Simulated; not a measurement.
# ZnAs2: further runs on the relaxed cell, part 3 of 3

This session takes ZnAs2 and sets out to locate the band edges and the effective masses and see how the gap depends on the functional.

DFT PBE, scalar-relativistic, plane waves, PAW. Steps at another level of theory say so in their titles or inputs.

## Step 5: Level of theory: PBE with spin-orbit coupling

File input.yaml:

```yaml
crystal:
  lattice:
    - [9.3882027996, 0.0, -0.0243338203]
    - [0.0, 7.7851053961, 0.0]
    - [-1.7427140854, 0.0, 7.9412248963]
  atoms:
    - { symbol: Zn, position: [0.3886108018, 0.1004137045, 0.2231617685] }
    - { symbol: Zn, position: [0.6113891982, 0.6004137045, 0.2768382315] }
    - { symbol: Zn, position: [0.6113891982, 0.8995862955, 0.7768382315] }
    - { symbol: Zn, position: [0.3886108018, 0.3995862955, 0.7231617685] }
    - { symbol: Zn, position: [0.0805460475, 0.7490400302, 0.3944146863] }
    - { symbol: Zn, position: [0.9194539525, 0.2490400302, 0.1055853137] }
    - { symbol: Zn, position: [0.9194539525, 0.2509599698, 0.6055853137] }
    - { symbol: Zn, position: [0.0805460475, 0.7509599698, 0.8944146863] }
    - { symbol: As, position: [0.2432962292, 0.4917755081, 0.4364580602] }
    - { symbol: As, position: [0.7567037708, 0.9917755081, 0.0635419398] }
    - { symbol: As, position: [0.7567037708, 0.5082244919, 0.5635419398] }
    - { symbol: As, position: [0.2432962292, 0.0082244919, 0.9364580602] }
    - { symbol: As, position: [0.3849849945, 0.4241074986, 0.2196264883] }
    - { symbol: As, position: [0.6150150055, 0.9241074986, 0.2803735117] }
    - { symbol: As, position: [0.6150150055, 0.5758925014, 0.7803735117] }
    - { symbol: As, position: [0.3849849945, 0.0758925014, 0.7196264883] }
    - { symbol: As, position: [0.0673483373, 0.2553685851, 0.3924136867] }
    - { symbol: As, position: [0.9326516627, 0.7553685851, 0.1075863133] }
    - { symbol: As, position: [0.9326516627, 0.7446314149, 0.6075863133] }
    - { symbol: As, position: [0.0673483373, 0.2446314149, 0.8924136867] }
    - { symbol: As, position: [0.2379260295, 0.0123067766, 0.4330369146] }
    - { symbol: As, position: [0.7620739705, 0.5123067766, 0.0669630854] }
    - { symbol: As, position: [0.7620739705, 0.9876932234, 0.5669630854] }
    - { symbol: As, position: [0.2379260295, 0.4876932234, 0.9330369146] }
basis:
  ecutwfc: 420
kpoints:
  mp_grid: { grid: [4, 6, 6] }
  band_path:
    path:
      - [0.0, 0.0, 0.0]
      - [0.0, 0.5, 0.0]
      - [0.0, 0.5, 0.5]
      - [0.0, 0.0, 0.5]
      - [0.0, 0.0, 0.0]
      - [-0.5, 0.0, 0.5]
      - [-0.5, 0.5, 0.5]
      - [0.0, 0.5, 0.0]
      - [-0.5, 0.5, 0.0]
      - [-0.5, 0.0, 0.0]
      - [0.0, 0.0, 0.0]
    npoints: 10
hamiltonian:
  xc: pbe
scf:
  occupations: { method: gaussian, width: 0.01 }
output:
  forces: true
  stress: true
  eigenvalues: true
  populations: true
  dos: { projected: true, de: 0.02 }
  bader: false
magnetization:
  noncollinear: true
  spin_orbit: true
```

Run with:

```sh
$ dft run input.yaml --threads 8 --pin off --max-ram 22528MiB --backend cpu --events-out ev --progress --plain --runs-dir out
```

The log of the run:

```text
Warning: RAYON_NUM_THREADS=8 ignored (pool sized by the plan → 8); use --threads N
Engine: dft, x86_64-unknown-linux-gnu
Pseudopotentials: kind: paw_fr
Pseudopotential: Zn, paw_fr, valence charge 12, recommended cutoff 420 eV (normal), Zn.paw#standard-fr
Pseudopotential: As, paw_fr, valence charge 15, recommended cutoff 420 eV (normal), As.paw#standard-fr
Functional definition: PBE
  parameter kappa = 0.804
  parameter beta = 0.06672455060314922
  exchange = pbe_x(kappa = kappa, mu = beta*pi^2/3)
  correlation = pbe_c(beta = beta)
non-collinear run that drives no moment, with spin-orbit: no starting moment large enough to seed its density (crystal.atoms[].spin), no starting occupations that ask for one, no magnetisation constraint and no magnetic field, so the semilocal B_xc is pinned to zero
Crystal: 24 atoms, lattice volume = 580.079 Å³
Basis set: ecut = 420 eV, 11345 PW (Γ), exchange–correlation on 128×108×120 points (8 copies of the dense FFT grid, shifted against one another)
Bands: 404, of which v1, the nominal top of the filled ones, is band 336 counted from 1 (335 counted from 0)
Symmetry: 4 space group operations + 4 with time reversal
Magnetic group: BNS 14.76 (UNI 83), of the structure as read, at distance tolerance 8.3e-5 Å
k-points: 56 of 144
Projection manifold: j_resolved (fully-relativistic pseudo-atomic orbitals)
Non-local potential: Zn, projectors of the file, l = 0: 2, l = 1: 4, l = 2: 6, l = 3: 2
Non-local potential: As, projectors of the file, l = 0: 2, l = 1: 4, l = 2: 6, l = 3: 2
PAW form: soft (Blöchl's): semilocal exchange-correlation on the pseudo side does not see the compensation charge
PAW one-centre angular grid: Zn, 590 points (default); XC on 64 Gauss nodes
PAW one-centre angular grid: As, 590 points (default); XC on 64 Gauss nodes
Initial density: superposition of atomic densities (chi_scale 0.1, normalization cell, long waves kept (reshape's long-wave potential 0.04 eV rms))
Initial wavefunctions: pseudopotential atomic-orbital guess
Functional: x = pbe(κ = 0.804, μ = 0.2195149727645171), c = pbe(β = 0.06672455060314922)
SCF iter   1: F=—  HF=-104258.252860 eV  |F-HF|=—  |Δ(HF+E_count)|=         —  Δρ=3.58e-2  dr2=6.54e0  dr2_m=0.00e0 (ungated)  ethr=3.10e-3  |M|=0.00e0 ∫|m|=0.00e0 μB  |m|>n=0.0e0 m-floor=0.0e0 τ_xc=0.0e0  β_m=0.30  ⟨swp⟩=6.2  Hψ=43019  notcnv=0  defer=2374
preconditioner: auto → Resta (q_TF=auto, 2.491 Å⁻¹)  ε∞=4.9  [insulator: Δε(μ)=0.387 eV  Ē_g=10.371 eV  σ=0.010 eV  W_gap=1.00  n_scr=152 (ndim 8)  ℏωp=20.5 eV  f_vac=0.079  D(μ)=0.00/eV (n_scr^D=0)  ε∞_Penn≈4.9]
spin=Noncollinear: Resta preconditioning applied to the charge; magnetization (m_x, m_y, m_z) channels mix plain (no charge-response kernel on spin).
SCF iter   2: F=—  HF=-104257.383365 eV  |F-HF|=—  |Δ(HF+E_count)|=   8.69e-1  Δρ=2.33e-2  dr2=2.95e0  dr2_m=0.00e0 (ungated)  ethr=1.94e-3  |M|=0.00e0 ∫|m|=0.00e0 μB  |m|>n=0.0e0 m-floor=0.0e0 τ_xc=0.0e0  β_m=0.53  ⟨swp⟩=2.0  Hψ=11723  notcnv=0  defer=3434
SCF iter   3: F=—  HF=-104256.915853 eV  |F-HF|=—  |Δ(HF+E_count)|=   4.68e-1  Δρ=1.01e-2  dr2=5.24e-1  dr2_m=0.00e0 (ungated)  ethr=8.77e-4  |M|=0.00e0 ∫|m|=0.00e0 μB  |m|>n=0.0e0 m-floor=0.0e0 τ_xc=0.0e0  β_m=0.52  ⟨swp⟩=3.0  Hψ=14001  notcnv=0  defer=3434
SCF iter   4: F=—  HF=-104256.807665 eV  |F-HF|=—  |Δ(HF+E_count)|=   1.08e-1  Δρ=3.07e-3  dr2=6.63e-2  dr2_m=0.00e0 (ungated)  ethr=1.56e-4  |M|=0.00e0 ∫|m|=0.00e0 μB  |m|>n=0.0e0 m-floor=0.0e0 τ_xc=0.0e0  β_m=0.76  ⟨swp⟩=3.0  Hψ=15907  notcnv=0  defer=3432
SCF iter   5: F=—  HF=-104256.822817 eV  |F-HF|=—  |Δ(HF+E_count)|=   1.52e-2  Δρ=7.52e-4  dr2=6.50e-3  dr2_m=0.00e0 (ungated)  ethr=1.97e-5  |M|=0.00e0 ∫|m|=0.00e0 μB  |m|>n=0.0e0 m-floor=0.0e0 τ_xc=0.0e0  β_m=0.70  ⟨swp⟩=3.0  Hψ=14493  notcnv=0  defer=3432
SCF iter   6: F=—  HF=-104256.824910 eV  |F-HF|=—  |Δ(HF+E_count)|=   2.09e-3  Δρ=4.24e-4  dr2=1.71e-3  dr2_m=0.00e0 (ungated)  ethr=1.94e-6  |M|=0.00e0 ∫|m|=0.00e0 μB  |m|>n=0.0e0 m-floor=0.0e0 τ_xc=0.0e0  β_m=0.85  ⟨swp⟩=2.0  Hψ=19192  notcnv=0  defer=3432
SCF iter   7: F=—  HF=-104256.827365 eV  |F-HF|=—  |Δ(HF+E_count)|=   2.46e-3  Δρ=3.17e-4  dr2=5.67e-4  dr2_m=0.00e0 (ungated)  ethr=5.10e-7  |M|=0.00e0 ∫|m|=0.00e0 μB  |m|>n=0.0e0 m-floor=0.0e0 τ_xc=0.0e0  β_m=0.82  ⟨swp⟩=2.0  Hψ=19192  notcnv=0  defer=3432
SCF iter   8: F=—  HF=-104256.827854 eV  |F-HF|=—  |Δ(HF+E_count)|=   4.89e-4  Δρ=2.47e-4  dr2=2.53e-4  dr2_m=0.00e0 (ungated)  ethr=1.69e-7  |M|=0.00e0 ∫|m|=0.00e0 μB  |m|>n=0.0e0 m-floor=0.0e0 τ_xc=0.0e0  β_m=0.65  ⟨swp⟩=2.0  Hψ=14649  notcnv=0  defer=3432
SCF iter   9: F=—  HF=-104256.827820 eV  |F-HF|=—  |Δ(HF+E_count)|=   3.48e-5  Δρ=4.33e-5  dr2=1.39e-5  dr2_m=0.00e0 (ungated)  ethr=7.53e-8  |M|=0.00e0 ∫|m|=0.00e0 μB  |m|>n=0.0e0 m-floor=0.0e0 τ_xc=0.0e0  β_m=0.83  ⟨swp⟩=2.0  Hψ=13907  notcnv=0  defer=3432
SCF iter  10: F=—  HF=-104256.827964 eV  |F-HF|=—  |Δ(HF+E_count)|=   1.44e-4  Δρ=1.77e-5  dr2=2.55e-6  dr2_m=0.00e0 (ungated)  ethr=4.15e-9  |M|=0.00e0 ∫|m|=0.00e0 μB  |m|>n=0.0e0 m-floor=0.0e0 τ_xc=0.0e0  β_m=0.86  ⟨swp⟩=2.0  Hψ=17690  notcnv=0  defer=3432
SCF iter  11: F=—  HF=-104256.827969 eV  |F-HF|=—  |Δ(HF+E_count)|=   5.65e-6  Δρ=8.33e-6  dr2=7.24e-7  dr2_m=0.00e0 (ungated)  ethr=7.59e-10  |M|=0.00e0 ∫|m|=0.00e0 μB  |m|>n=0.0e0 m-floor=0.0e0 τ_xc=0.0e0  β_m=0.79  ⟨swp⟩=2.0  Hψ=19004  notcnv=0  defer=3432
SCF iter  12: F=-104256.827970 eV  HF=-104256.827970 eV  |F-HF|=9.52e-8  |Δ(HF+E_count)|=   9.02e-7  Δρ=3.27e-6  dr2=8.78e-8  dr2_m=0.00e0 (ungated)  ethr=2.98e-11  |M|=0.00e0 ∫|m|=0.00e0 μB  |m|>n=0.0e0 m-floor=0.0e0 τ_xc=0.0e0  ⟨swp⟩=20.9  Hψ=59300  notcnv=0
SCF 1 converged in 12 iterations: F = -104256.827970 eV  dr2 = 8.78e-8
NSCF: frozen V_eff on 101 k-points
```

Wall time 76 min (8 threads of Intel Xeon at 2.50GHz (Skylake/Cascade Lake), shared host).

The run hit its time limit, so its numbers aren't used.

## Step 6: Comparison of the levels of theory

```csv
level,gap (eV),pressure (GPa),CPU time,against the first
PBE,0.23,0.0,75 min,× 1
r2SCAN,0.46,-2.3,2.1 h,× 1.7
```

All at the geometry relaxed with the first.

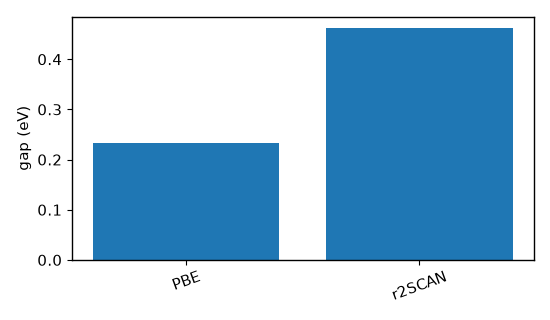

The gap at each level.

## Step 7: Summary of results

What follows sums up all 3 parts.

| quantity | value |
| --- | --- |
| gap over the zone | 0.23 eV, direct |
| valence top, conduction bottom (fractional k) | (0.000, 0.000, 0.000), (0.000, 0.000, 0.000) |
| hole masses | 0.07 to 2.20 m0 along the directions sampled |
| electron masses | 0.06 to 0.21 m0 along the directions sampled |
| gap (r2SCAN) | 0.46 eV, direct on the path |

In words: Electron masses come out at 0.06 to 0.21 and hole masses at 0.07 to 2.20 m0. These cover the sampled directions only. With so small a gap the bands are far from parabolic, so the masses hold only very near the edge. The gap runs from 0.23 eV with PBE to 0.46 eV with r2SCAN. At this fixed cell r2SCAN gives -2.3 GPa, so it would relax to a smaller volume. For PBE: A measured gap of ZnAs2 is 1.0384 eV (an exciton energy, a little under the gap; quoted in “Optical Properties and Structure of Most Stable Subnanometer (ZnAs2)n Clusters”, 2005, arxiv:cond-mat/0506679); the calculated 0.23 eV misses it by -0.80 eV. 2 values of this kind are on record (1.0384 to 1.052 eV); this one was drawn at random. It is a Kohn-Sham gap, without temperature or zero-point motion. Semilocal functionals usually fall short of measured gaps. The other levels miss it by -0.58 eV (r2SCAN).
